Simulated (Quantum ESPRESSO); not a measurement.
## Run report: CrB, band-structure run

- system: CrB (4 atoms in the cell)
- method: Kohn-Sham DFT of a periodic cell, LDA, GBRV 1.5 LDA, spin-polarised (Quantum ESPRESSO 7.5)

The structure derives from an entry of the Crystallography Open Database.

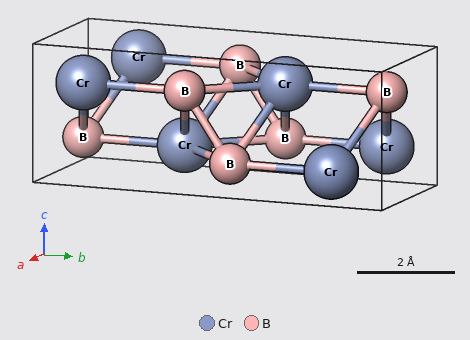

The structure as given in the input (ball-and-stick view of the cell 2 times as large as that of the calculation, set on its symmetry axes, seen slightly off an axis). An atom can appear more than once, as a periodic image. Near neighbours in the periodic cell (some may lie outside the picture): Cr has 7 B at 2.18 to 2.28 Å; B has 2 B at 1.79 Å and 7 Cr at 2.18 to 2.28 Å.

The input
```
&CONTROL
  calculation = 'scf'
  prefix = 'pwscf'
  outdir = './tmp'
  pseudo_dir = './pseudo'
  tprnfor = .true.
  tstress = .true.
  disk_io = 'low'
/
&SYSTEM
  ibrav = 0
  celldm(1) = 8
  nat = 4
  ntyp = 2
  ecutwfc = 45
  ecutrho = 360
  nbnd = 28
  occupations = 'smearing'
  smearing = 'fd'
  degauss = 0.00367493
  nspin = 2
  starting_magnetization(1) = 0.2143
  starting_magnetization(2) = 0
/
&ELECTRONS
  conv_thr = 8d-10
  electron_maxstep = 120
  mixing_beta = 0.3
/
ATOMIC_SPECIES
Cr    51.9961 cr_lda_v1.5.uspp.F.UPF
B     10.8100 b_lda_v1.4.uspp.F.UPF
CELL_PARAMETERS alat
  0.3506623040009  -0.9280917429568   0.0000000000000
  0.3506623040009   0.9280917429568   0.0000000000000
  0.0000000000000   0.0000000000000   0.6925846246753
ATOMIC_POSITIONS crystal
Cr     0.1445000000    0.8555000000    0.2500000000
Cr     0.8555000000    0.1445000000    0.7500000000
B      0.4350000000    0.5650000000    0.2500000000
B      0.5650000000    0.4350000000    0.7500000000
K_POINTS automatic
10 10 9 0 0 0
```

File bands.in
```
&CONTROL
  calculation = 'bands'
  prefix = 'pwscf'
  outdir = './tmp'
  pseudo_dir = './pseudo'
  disk_io = 'low'
  verbosity = 'high'
/
&SYSTEM
  ibrav = 0
  celldm(1) = 8
  nat = 4
  ntyp = 2
  ecutwfc = 45
  ecutrho = 360
  nbnd = 28
  occupations = 'smearing'
  smearing = 'fd'
  degauss = 0.00367493
  nspin = 2
  starting_magnetization(1) = 0.2143
  starting_magnetization(2) = 0
/
&ELECTRONS
  conv_thr = 1d-08
  electron_maxstep = 120
  mixing_beta = 0.3
  diago_full_acc = .true.
  startingwfc = 'random'
/
ATOMIC_SPECIES
Cr    51.9961 cr_lda_v1.5.uspp.F.UPF
B     10.8100 b_lda_v1.4.uspp.F.UPF
CELL_PARAMETERS alat
  0.3506623040009  -0.9280917429568   0.0000000000000
  0.3506623040009   0.9280917429568   0.0000000000000
  0.0000000000000   0.0000000000000   0.6925846246753
ATOMIC_POSITIONS crystal
Cr     0.1445000000    0.8555000000    0.2500000000
Cr     0.8555000000    0.1445000000    0.7500000000
B      0.4350000000    0.5650000000    0.2500000000
B      0.5650000000    0.4350000000    0.7500000000
K_POINTS crystal
60
 0.0000000000  0.0000000000  0.0000000000 1
 0.0476148604  0.0476148604  0.0000000000 1
 0.0952297208  0.0952297208  0.0000000000 1
 0.1428445812  0.1428445812  0.0000000000 1
 0.1904594416  0.1904594416  0.0000000000 1
 0.2380743020  0.2380743020  0.0000000000 1
 0.2856891624  0.2856891624  0.0000000000 1
 0.0000000000  0.5000000000  0.0000000000 1
 0.0000000000  0.5000000000  0.1000000000 1
 0.0000000000  0.5000000000  0.2000000000 1
 0.0000000000  0.5000000000  0.3000000000 1
 0.0000000000  0.5000000000  0.4000000000 1
 0.0000000000  0.5000000000  0.5000000000 1
 0.2856891624  0.2856891624  0.5000000000 1
 0.2380743020  0.2380743020  0.5000000000 1
 0.1904594416  0.1904594416  0.5000000000 1
 0.1428445812  0.1428445812  0.5000000000 1
 0.0952297208  0.0952297208  0.5000000000 1
 0.0476148604  0.0476148604  0.5000000000 1
 0.0000000000  0.0000000000  0.5000000000 1
 0.0000000000  0.0000000000  0.4166666667 1
 0.0000000000  0.0000000000  0.3333333333 1
 0.0000000000  0.0000000000  0.2500000000 1
 0.0000000000  0.0000000000  0.1666666667 1
 0.0000000000  0.0000000000  0.0833333333 1
 0.0000000000  0.0000000000  0.0000000000 1
-0.1250000000  0.1250000000  0.0000000000 1
-0.2500000000  0.2500000000  0.0000000000 1
-0.3750000000  0.3750000000  0.0000000000 1
-0.5000000000  0.5000000000  0.0000000000 1
-0.4571378325  0.5428621675  0.0000000000 1
-0.4142756649  0.5857243351  0.0000000000 1
-0.3714134974  0.6285865026  0.0000000000 1
-0.3285513299  0.6714486701  0.0000000000 1
-0.2856891624  0.7143108376  0.0000000000 1
-0.2856891624  0.7143108376  0.0833333333 1
-0.2856891624  0.7143108376  0.1666666667 1
-0.2856891624  0.7143108376  0.2500000000 1
-0.2856891624  0.7143108376  0.3333333333 1
-0.2856891624  0.7143108376  0.4166666667 1
-0.2856891624  0.7143108376  0.5000000000 1
-0.3214076353  0.6785923647  0.5000000000 1
-0.3571261082  0.6428738918  0.5000000000 1
-0.3928445812  0.6071554188  0.5000000000 1
-0.4285630541  0.5714369459  0.5000000000 1
-0.4642815271  0.5357184729  0.5000000000 1
-0.5000000000  0.5000000000  0.5000000000 1
-0.5000000000  0.5000000000  0.4285714286 1
-0.5000000000  0.5000000000  0.3571428571 1
-0.5000000000  0.5000000000  0.2857142857 1
-0.5000000000  0.5000000000  0.2142857143 1
-0.5000000000  0.5000000000  0.1428571429 1
-0.5000000000  0.5000000000  0.0714285714 1
-0.5000000000  0.5000000000  0.0000000000 1
 0.0000000000  0.0000000000  0.5000000000 1
-0.1000000000  0.1000000000  0.5000000000 1
-0.2000000000  0.2000000000  0.5000000000 1
-0.3000000000  0.3000000000  0.5000000000 1
-0.4000000000  0.4000000000  0.5000000000 1
-0.5000000000  0.5000000000  0.5000000000 1
```

Machine: 2 threads of Arm Neoverse V2, 24 GiB of memory available, shared host.

Command:
```bash
OMP_NUM_THREADS=1 mpirun -n 2 pw.x -nk 2 -in pw.in > pw.out
OMP_NUM_THREADS=1 mpirun -n 2 pw.x -nk 2 -in bands.in > bands.out
```

Log
```
This program is part of the open-source Quantum ESPRESSO suite
     for quantum simulation of materials; please cite
         "P. Giannozzi et al., J. Phys.:Condens. Matter 21 395502 (2009);
         "P. Giannozzi et al., J. Phys.:Condens. Matter 29 465901 (2017);
         "P. Giannozzi et al., J. Chem. Phys. 152 154105 (2020);
          URL
     in publications or presentations arising from this work. More details at

     Message from routine setup:
     using ibrav=0 with symmetry is DISCOURAGED, use correct ibrav instead

     K-points division:     npool     =       2
     Subspace diagonalization in iterative solution of the eigenvalue problem:
     a serial algorithm will be used

     G-vector sticks info
     --------------------
     sticks:   dense  smooth     PW     G-vecs:    dense   smooth      PW
     Sum        1177     581    201                26605     9371    1917

     Using Slab Decomposition

     bravais-lattice index     =            0
     lattice parameter (alat)  =       8.0000  a.u.
     unit-cell volume          =     230.8090 (a.u.)^3
     number of atoms/cell      =            4
     number of atomic types    =            2
     number of electrons       =        34.00
     number of Kohn-Sham states=           28
     kinetic-energy cutoff     =      45.0000  Ry
     charge density cutoff     =     360.0000  Ry
     scf convergence threshold =      8.0E-10
     mixing beta               =       0.3000
     number of iterations used =            8  plain     mixing
     Exchange-correlation=  SLA  PZ   NOGX NOGC
                           (   1   1   0   0   0   0   0)

     celldm(1)=   8.000000  celldm(2)=   0.000000  celldm(3)=   0.000000
     celldm(4)=   0.000000  celldm(5)=   0.000000  celldm(6)=   0.000000

     crystal axes: (cart. coord. in units of alat)
               a(1) = (   0.350662  -0.928092   0.000000 )
               a(2) = (   0.350662   0.928092   0.000000 )
               a(3) = (   0.000000   0.000000   0.692585 )

     reciprocal axes: (cart. coord. in units 2 pi/alat)
               b(1) = (  1.425873 -0.538740  0.000000 )
               b(2) = (  1.425873  0.538740 -0.000000 )
               b(3) = ( -0.000000  0.000000  1.443867 )

     PseudoPot. # 1 for Cr read from file:
     cr_lda_v1.5.uspp.F.UPF
     Pseudo is Ultrasoft + core correction, Zval = 14.0
     Generated by new atomic code, or converted to UPF format
     Using radial grid of  857 points,  6 beta functions with:
                l(1) =   0
                l(2) =   0
                l(3) =   1
                l(4) =   1
                l(5) =   2
                l(6) =   2
     Q(r) pseudized with  8 coefficients,  rinner =    0.950   0.950   0.950
                                                       0.950   0.950

     PseudoPot. # 2 for B  read from file:
     b_lda_v1.4.uspp.F.UPF
     Pseudo is Ultrasoft + core correction, Zval =  3.0
     Generated by new atomic code, or converted to UPF format
     Using radial grid of  781 points,  4 beta functions with:
                l(1) =   0
                l(2) =   0
                l(3) =   1
                l(4) =   1
     Q(r) pseudized with  8 coefficients,  rinner =    1.100   1.100   1.100

     atomic species   valence    mass     pseudopotential
     Cr               14.00    51.99610     Cr( 1.00)
     B                 3.00    10.81000     B ( 1.00)

     Starting magnetic structure
     atomic species   magnetization
     Cr              0.214
     B               0.000

      8 Sym. Ops., with inversion, found ( 4 have fractional translation)

   Cartesian axes

     site n.     atom                  positions (alat units)
         1        Cr     tau(   1) = (   0.3506623   0.6598732   0.1731462  )
         2        Cr     tau(   2) = (   0.3506623  -0.6598732   0.5194385  )
         3        B      tau(   3) = (   0.3506623   0.1206519   0.1731462  )
         4        B      tau(   4) = (   0.3506623  -0.1206519   0.5194385  )

     number of k points=   155  Fermi-Dirac smearing, width (Ry)=  0.0037

     Number of k-points >= 100: set verbosity='high' to print them.

     Dense  grid:    26605 G-vectors     FFT dimensions: (  48,  48,  36)

     Smooth grid:     9371 G-vectors     FFT dimensions: (  36,  36,  24)

     Check: negative core charge=   -0.000009
     Generating pointlists ...
     new r_m :   0.2122 (alat units)  1.6977 (a.u.) for type    1
     new r_m :   0.1741 (alat units)  1.3928 (a.u.) for type    2

     Initial potential from superposition of free atoms

     starting charge      31.9995, renormalised to      34.0000

     negative rho (up, down):  7.780E-04 4.984E-04
     Starting wfcs are   28 randomized atomic wfcs

     Self-consistent Calculation

     iteration #  1     ecut=    45.00 Ry     beta= 0.30
     Davidson diagonalization with overlap
     ethr =  1.00E-02,  avg # of iterations =  4.0

     negative rho (up, down):  8.950E-04 1.086E-03

     total energy              =    -362.31579456 Ry
     estimated scf accuracy    <       6.71084826 Ry

     total magnetization       =     1.34 Bohr mag/cell
     absolute magnetization    =     1.52 Bohr mag/cell

     iteration #  2     ecut=    45.00 Ry     beta= 0.30
     Davidson diagonalization with overlap
     ethr =  1.00E-02,  avg # of iterations =  2.1

     negative rho (up, down):  6.091E-04 1.164E-03

     total energy              =    -363.70602258 Ry
     estimated scf accuracy    <       0.82398402 Ry

     total magnetization       =     2.50 Bohr mag/cell
     absolute magnetization    =     2.96 Bohr mag/cell

     iteration #  3     ecut=    45.00 Ry     beta= 0.30
     Davidson diagonalization with overlap
     ethr =  2.42E-03,  avg # of iterations =  1.3

     negative rho (up, down):  2.998E-04 1.629E-03

     total energy              =    -363.85939337 Ry
     estimated scf accuracy    <       0.08496942 Ry

     total magnetization       =     2.04 Bohr mag/cell
     absolute magnetization    =     2.37 Bohr mag/cell

     iteration #  4     ecut=    45.00 Ry     beta= 0.30
     Davidson diagonalization with overlap
     ethr =  2.50E-04,  avg # of iterations =  2.6

     negative rho (up, down):  2.272E-04 1.551E-03

     total energy              =    -363.87816919 Ry
     estimated scf accuracy    <       0.03427004 Ry

     total magnetization       =     1.71 Bohr mag/cell
     absolute magnetization    =     2.01 Bohr mag/cell

     iteration #  5     ecut=    45.00 Ry     beta= 0.30
     Davidson diagonalization with overlap
     ethr =  1.01E-04,  avg # of iterations =  1.6

     negative rho (up, down):  1.116E-04 1.493E-03

     total energy              =    -363.88880711 Ry
     estimated scf accuracy    <       0.01550686 Ry

     total magnetization       =     1.41 Bohr mag/cell
     absolute magnetization    =     1.66 Bohr mag/cell

     iteration #  6     ecut=    45.00 Ry     beta= 0.30
     Davidson diagonalization with overlap
     ethr =  4.56E-05,  avg # of iterations =  1.8

     negative rho (up, down):  1.467E-04 1.370E-03

     total energy              =    -363.90243283 Ry
     estimated scf accuracy    <       0.01778823 Ry

     total magnetization       =     0.71 Bohr mag/cell
     absolute magnetization    =     0.87 Bohr mag/cell

     iteration #  7     ecut=    45.00 Ry     beta= 0.30
     Davidson diagonalization with overlap
     ethr =  4.56E-05,  avg # of iterations =  1.0

     negative rho (up, down):  4.719E-04 7.532E-04

     total energy              =    -363.89976227 Ry
     estimated scf accuracy    <       0.01329632 Ry

     total magnetization       =     0.59 Bohr mag/cell
     absolute magnetization    =     0.73 Bohr mag/cell

     iteration #  8     ecut=    45.00 Ry     beta= 0.30
     Davidson diagonalization with overlap
     ethr =  3.91E-05,  avg # of iterations =  1.5

     negative rho (up, down):  5.623E-04 6.732E-04

     total energy              =    -363.90326422 Ry
     estimated scf accuracy    <       0.00064343 Ry

     total magnetization       =     0.22 Bohr mag/cell
     absolute magnetization    =     0.28 Bohr mag/cell

     iteration #  9     ecut=    45.00 Ry     beta= 0.30
     Davidson diagonalization with overlap
     ethr =  1.89E-06,  avg # of iterations =  2.7

     negative rho (up, down):  6.105E-04 6.392E-04

     total energy              =    -363.90369811 Ry
     estimated scf accuracy    <       0.00012965 Ry

     total magnetization       =     0.09 Bohr mag/cell
     absolute magnetization    =     0.11 Bohr mag/cell

     iteration # 10     ecut=    45.00 Ry     beta= 0.30
     Davidson diagonalization with overlap
     ethr =  3.81E-07,  avg # of iterations =  2.0

     negative rho (up, down):  6.299E-04 6.192E-04

     total energy              =    -363.90374286 Ry
     estimated scf accuracy    <       0.00001855 Ry

     total magnetization       =     0.04 Bohr mag/cell
     absolute magnetization    =     0.05 Bohr mag/cell

     iteration # 11     ecut=    45.00 Ry     beta= 0.30
     Davidson diagonalization with overlap
     ethr =  5.45E-08,  avg # of iterations =  2.0

     negative rho (up, down):  6.262E-04 6.209E-04

     total energy              =    -363.90378560 Ry
     estimated scf accuracy    <       0.00000446 Ry

     total magnetization       =    -0.00 Bohr mag/cell
     absolute magnetization    =     0.01 Bohr mag/cell

     iteration # 12     ecut=    45.00 Ry     beta= 0.30
     Davidson diagonalization with overlap
     ethr =  1.31E-08,  avg # of iterations =  1.1

     negative rho (up, down):  6.218E-04 6.247E-04

     total energy              =    -363.90378493 Ry
     estimated scf accuracy    <       0.00000066 Ry

     total magnetization       =    -0.00 Bohr mag/cell
     absolute magnetization    =     0.00 Bohr mag/cell

     iteration # 13     ecut=    45.00 Ry     beta= 0.30
     Davidson diagonalization with overlap
     ethr =  1.95E-09,  avg # of iterations =  2.0

     negative rho (up, down):  6.232E-04 6.232E-04

     total energy              =    -363.90378604 Ry
     estimated scf accuracy    <       0.00000018 Ry

     total magnetization       =     0.00 Bohr mag/cell
     absolute magnetization    =     0.00 Bohr mag/cell

     iteration # 14     ecut=    45.00 Ry     beta= 0.30
     Davidson diagonalization with overlap
     ethr =  5.20E-10,  avg # of iterations =  1.9

     negative rho (up, down):  6.233E-04 6.231E-04

     total energy              =    -363.90378631 Ry
     estimated scf accuracy    <       0.00000001 Ry

     total magnetization       =     0.00 Bohr mag/cell
     absolute magnetization    =     0.00 Bohr mag/cell

     iteration # 15     ecut=    45.00 Ry     beta= 0.30
     Davidson diagonalization with overlap
     ethr =  3.30E-11,  avg # of iterations =  2.5

     negative rho (up, down):  6.231E-04 6.233E-04

     total energy              =    -363.90378632 Ry
     estimated scf accuracy    <          2.4E-09 Ry

     total magnetization       =    -0.00 Bohr mag/cell
     absolute magnetization    =     0.00 Bohr mag/cell

     iteration # 16     ecut=    45.00 Ry     beta= 0.30
     Davidson diagonalization with overlap
     ethr =  7.04E-12,  avg # of iterations =  2.1

     negative rho (up, down):  6.232E-04 6.232E-04

     Magnetic moment per site  (integrated on atomic sphere of radius R)
     atom   1 (R=0.212)  charge= 11.5113  magn=  0.0000
     atom   2 (R=0.212)  charge= 11.5113  magn=  0.0000
     atom   3 (R=0.174)  charge=  1.4479  magn=  0.0000
     atom   4 (R=0.174)  charge=  1.4479  magn=  0.0000

     End of self-consistent calculation

     Number of k-points >= 100: set verbosity='high' to print the bands.

     the Fermi energy is    17.4296 ev

!    total energy              =    -363.90378632 Ry
     estimated scf accuracy    <          3.8E-10 Ry
     smearing contrib. (-TS)   =      -0.00172279 Ry
     internal energy E=F+TS    =    -363.90206354 Ry

     The total energy is F=E-TS. E is the sum of the following terms:
     one-electron contribution =    -129.69917094 Ry
     hartree contribution      =      83.83467787 Ry
     xc contribution           =     -50.40689000 Ry
     ewald contribution        =    -267.63068046 Ry

     total magnetization       =     0.00 Bohr mag/cell
     absolute magnetization    =     0.00 Bohr mag/cell

     convergence has been achieved in  16 iterations

     negative rho (up, down):  6.232E-04 6.232E-04

     Forces acting on atoms (cartesian axes, Ry/au):

     atom    1 type  1   force =     0.00000000    0.00250202   -0.00000000
     atom    2 type  1   force =     0.00000000   -0.00250202   -0.00000000
     atom    3 type  2   force =    -0.00000000   -0.00221019   -0.00000000
     atom    4 type  2   force =     0.00000000    0.00221019   -0.00000000

     Total force =     0.004721     Total SCF correction =     0.000030

     Computing stress (Cartesian axis) and pressure

     negative rho (up, down):  6.232E-04 6.232E-04
          total   stress  (Ry/bohr**3)                   (kbar)     P=     -203.44
  -0.00151433  -0.00000000   0.00000000         -222.77       -0.00        0.00
   0.00000000  -0.00128378   0.00000000            0.00     -188.85        0.00
   0.00000000   0.00000000  -0.00135071            0.00        0.00     -198.70

=------------------------------------------------------------------------------=
   JOB DONE.
=------------------------------------------------------------------------------=
```

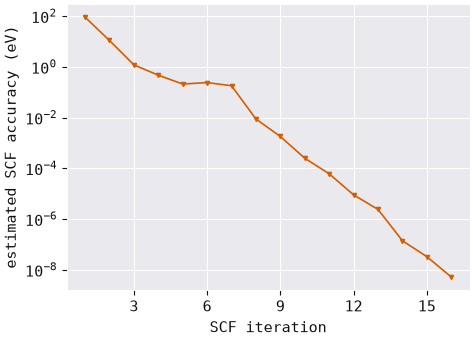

Convergence of the self-consistent field: estimated SCF accuracy against the iteration. The field takes 16 iterations in all.

Summary

| quantity | value |
| --- | --- |
| outcome | converged |
| space group (tolerance 0.01 Å) | Cmcm (63) |
| electrons treated | 34 |
| free energy | −4951.1632 eV |
| gap on the k-point mesh | none (metallic) |
| net moment of the cell | 0.00 μB |
| integrated absolute moment | 0.00 μB |
| pressure | −20.34 GPa |
| largest force (length of the vector) | 0.064 eV/Å |
| wall time | 2.4 min (CPU time 4.9 min) |
| peak memory | 0.36 GiB |

Remarks

Notes on the run: negative rho. The cell is under a tension of 20 GPa at this level, so it is not at its equilibrium volume.
